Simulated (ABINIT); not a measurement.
# AlP: shift of the fundamental gap against temperature, fitted and tested on a withheld row

System: AlP, 2 Al and 2 P in the cell, space group P6_3mc. Cell as run: a = 3.831, b = 3.831, c = 6.287 Å, angles 90.0, 90.0, 120.0°, 4 atoms. From the study “AlP: electron–phonon self-energy of the band edges in ABINIT”.

Method: DFT LDA, scalar-relativistic, plane waves, PseudoDojo norm-conserving pseudopotentials (ABINIT 10.8.3). Settings shared by all rows: cutoff 24 Ha, 18×18×12 k-mesh, fixed occupations, 3×3×2 q-mesh, fine mesh 18×18×12, 18 bands, sternheimer 1, zcut 0.01 eV, froehlich correction on. The last refinement of the mesh changed the shift by +15 meV, so the sum is not converged.

Non-adiabatic Allen-Heine-Cardona theory, fixed cell.

The table, with one value held back:

```
temperature (K)  shift of the fundamental gap (meV)
              0                                 -77
            100                                -104
            200                                -135
            300                                   ?
            400                                -218
            500                                -263
            600                                -307
            700                                -353
            800                                -399
```

**Question.** Fit the rows given and predict the shift of the fundamental gap at temperature = 300 K.

**Law.** In a one-oscillator model the gap shift follows the Bose–Einstein number n = 1/(exp(Θ/T) − 1). A scan over Θ on the fitted rows gives the least misfit at Θ = 170 K, and the rest is a straight line in n. In symbols, ΔE = c0 + c1 n, with shift of the fundamental gap in meV.

**Fit.** Least squares on 8 rows: the means are 2.03029 for n and -232 for the value; the sums about the means are Sxx = 17.6887 and Sxy = -1323.6. So c1 = Sxy/Sxx = -74.828 and c0 = -232 − c1 × 2.03029 = -80.079.

```
temperature (K)        n  computed     fit  computed − fit
              0        0       -77   -80.1             3.1
            100  0.22352      -104   -96.8            -7.2
            200  0.74647      -135  -135.9             0.9
            400   1.8883      -218  -221.4             3.4
            500   2.4695      -263  -264.9             1.9
            600    3.053      -307  -308.5             1.5
            700   3.6379      -353  -352.3            -0.7
            800   4.2236      -399  -396.1            -2.9
```

An adiabatic single oscillator would have c0 = c1/2 = -37.4 meV; the fit has c0 = -80.1 meV. The two need not agree: several modes take part, and in a polar crystal a non-adiabatic part adds to the shift at all temperatures.

**Prediction.** At temperature = 300 K, n = 1.3117, so the law predicts -178.2 meV. The computed value is -175 meV, 3.2 above the prediction (1.8 % of it). The row lies between fitted rows, so this is an interpolation. The miss is about equal to the rms residual of the fit, 3.3.

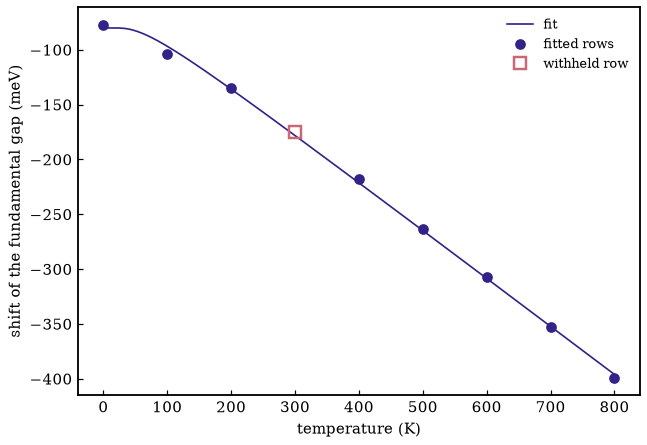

The rows, the fitted law and the withheld row.

Measured cost of this study's runs, whether or not they are used above (ABINIT, LDA, AlP, 4 atoms, cutoff 24 Ha, q-mesh 3×3×2), all on 4 MPI ranks of AMD EPYC 7571, shared host:

| run | k-mesh | dense mesh | wall time |
| --- | --- | --- | --- |
| phonons and first-order potentials by linear response | 6×6×4 | – | 23 min |
| electron-phonon self-energy | 18×18×12 | 18×18×12 | 7.7 min |

Each time is that of one step. Some steps read the files of earlier runs, which need not all be listed here.

[Launcher and loader lines and one remark on files are left out of these logs.]

[Logs are printed without paths, hosts, clocks, repeated set-up lines and the standing remarks that a program may print on its own settings, such as how far it seeks lower states.]

[Hosts, paths, dates, database ids (printed as entryN), source tags and the programs' standing remarks are cut or masked in the printed files.]
